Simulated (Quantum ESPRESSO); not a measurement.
# Monolayer P, strain +4 %: surface electronic structure, part 4 of 5

Wanted: the bands by layer, the work function or ionisation potential, and valence spectra of monolayer P, strain +4 %.

Quantum ESPRESSO 7.5; DFT, PBEsol, plane waves, ultrasoft GBRV pseudopotentials, scalar-relativistic.

So far, gap on the k-mesh (eV): step 2 (relaxation) 0.925; step 3 (self-consistent run) 0.924.

## (5) Projected DOS and spectra (continued)

Maxima picked by a test of local sharpness, so broad peaks and shoulders can be missing; peaks within 0.45 eV of a curve's cut are left out. Valence peaks, by row, the first 40 of 65 rows:

```
photon energy (eV)  binding energy (eV)  height (% of the maximum within 13 eV)  main shell  its share (%)
              21.2                9.296                                   31.25        P 3p          75.75
              21.2                8.346                                   21.81        P 3p          80.59
              21.2                7.396                                   16.45        P 3p          84.69
              21.2                6.196                                   21.61        P 3p          91.01
              21.2                5.546                                    70.2        P 3p          98.87
              21.2                4.946                                    95.5        P 3p          98.19
              21.2                3.846                                   63.89        P 3p          97.14
              21.2                3.196                                   99.11        P 3p           97.8
              21.2                1.396                                     100        P 3p          97.29
                60                14.55                                   25.17        P 3s          82.86
                60                14.15                                    33.6        P 3s          78.68
                60                13.55                                   34.12        P 3s             76
                60                12.95                                   40.16        P 3s          75.63
                60                12.25                                   61.24        P 3s          75.57
                60                9.296                                   58.96        P 3s          64.12
                60                8.346                                   36.82        P 3s          57.37
                60                7.396                                   25.01        P 3s          50.31
                60                6.246                                   27.41        P 3p          62.49
                60                5.546                                   65.75        P 3p          93.95
                60                4.946                                   92.03        P 3p          90.66
                60                3.896                                   64.51        P 3p          85.38
                60                3.246                                   97.24        P 3p          88.41
                60                1.396                                     100        P 3p          86.56
               150                14.55                                   24.94        P 3s          82.67
               150                14.15                                   33.31        P 3s          78.45
               150                13.55                                   33.84        P 3s          75.76
               150                12.95                                   39.83        P 3s          75.38
               150                12.25                                   60.74        P 3s          75.32
               150                9.296                                   58.56        P 3s          63.82
               150                8.346                                    36.6        P 3s          57.05
               150                7.396                                   24.89        P 3p          50.03
               150                6.246                                   27.32        P 3p           62.8
               150                5.546                                   65.81        P 3p          94.02
               150                4.946                                   92.09        P 3p          90.78
               150                3.896                                    64.5        P 3p          85.55
               150                3.246                                   97.27        P 3p          88.54
               150                1.396                                     100        P 3p          86.71
              1487                14.55                                   43.97        P 3s           95.6
              1487                14.15                                   56.49        P 3s          94.31
              1487                13.55                                   55.94        P 3s          93.43
```

The intensity has structure finer than the step of the table below, so its rows give means over 2 eV, whole bins alone (the curve runs from -15.2 to 1.43 eV). Peaks (eV: height): P K-beta -3.2: 100.0, -1.4: 96.0; P K-beta, E along x -3.2: 117, -1.4: 96.2; P K-beta, E along y -9.6: 30.7, -5.0: 108; P K-beta, E along z -1.3: 157; P L2,3 -12.2: 99.8, -9.4: 83.8, -1.4: 31.6.

Shapes are the site's partial DOS without matrix elements, which overweights lines from ligand s bands. Table of intensity by emission energy less the core level's binding energy, zero at the valence-band maximum; means over each step; values in % of the unpolarised maximum:

```
emission energy less the core level's binding energy (eV)  P K-beta  P K-beta, E along x  P K-beta, E along y  P K-beta, E along z  P L2,3
                                                      -14      9.17                 9.57                 9.35                 8.60    56.1
                                                      -12      13.5                 12.8                 16.9                 10.7    70.9
                                                      -10      17.0                 15.3                 23.0                 12.8    51.0
                                                       -8      18.7                 19.8                 18.2                 18.2    37.9
                                                       -6      50.1                 49.4                 59.5                 41.4    15.6
                                                       -4      89.1                 93.2                 91.9                 82.4    22.9
                                                       -2      87.0                 90.8                 51.5                  119    22.0
                                                        0      30.7                 29.4                 8.21                 54.5    6.16
```

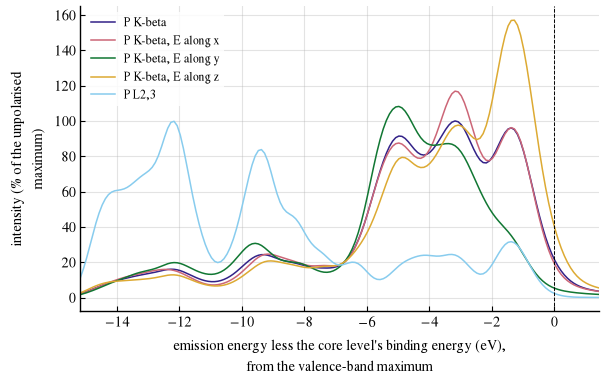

Intensity against emission energy less the core level's binding energy.

Sums over each group's atoms; left-over states aren't shared out by site. Site centres, by row:

```
  group  element  shell  occupied states  centre of occupied part (eV)  centre up to the window's top (eV)
layer 1        P     3s            3.284                        -9.536                              -7.891
layer 1        P     3p            6.555                        -4.491                              -1.734
layer 2        P     3s            3.284                        -9.536                              -7.891
layer 2        P     3p            6.555                        -4.491                              -1.734
```

Recipe: projected DOS times atomic cross section and asymmetry factor (linear light, 54.7° from the polarisation), occupied states only, a Lorentzian width of 0.2 eV growing by 0 eV per eV of binding energy, and a resolution of 0.2 eV. Each atom is damped by exp[−depth/(λ cos θ)], θ = 30° from the normal, λ from the universal curve. Curves are cut 10 eV under the photon energy, above any shell that the free atom's threshold puts out of reach, or at the lower edge of the window: 11.2 eV at 21.2 eV, 15.2 eV at 60 eV, 15.2 eV at 150 eV, 15.2 eV at 1486.7 eV and 15.2 eV at 8047.8 eV. Matrix elements of the solid and inelastic losses aren't modelled, nor non-dipole terms, which matter above 3 keV.

How the area divides among the shells (%):

```
shell  21.2 eV  60 eV  150 eV  1486.7 eV  8047.8 eV
 P 3s      5.3   34.3    34.0       70.1       91.7
 P 3p     94.7   65.7    66.0       29.9        8.3
```

Wall times in the study that this comes from, which may hold more runs than are used here (PBEsol, P, 4 atoms, k-mesh 6×8×1, cutoff 544.2 eV), all on 4 MPI ranks of Intel Xeon at 2.70GHz, shared host:

| program | run | wall time |
| --- | --- | --- |
| Quantum ESPRESSO's pw.x | SCF | 26 s |
| Quantum ESPRESSO's projwfc.x | projections | 1.8 s |

Each time is that of one step. Some steps read the files of earlier runs, which need not all be listed here.

(Part 4 of 5 ends here.)

[Logs are printed without paths, hosts, clocks, repeated set-up lines and the standing remarks that a program may print on its own settings, such as how far it seeks lower states.]

[Hosts, paths, dates, database ids (printed as entryN), source tags and the programs' standing remarks are cut or masked in the printed files.]

[Maps of the electrostatic potential energy from the unnamed code leave out the sawtooth potential of an applied field or a dipole correction, so their vacuum need not be flat; work functions include it.]
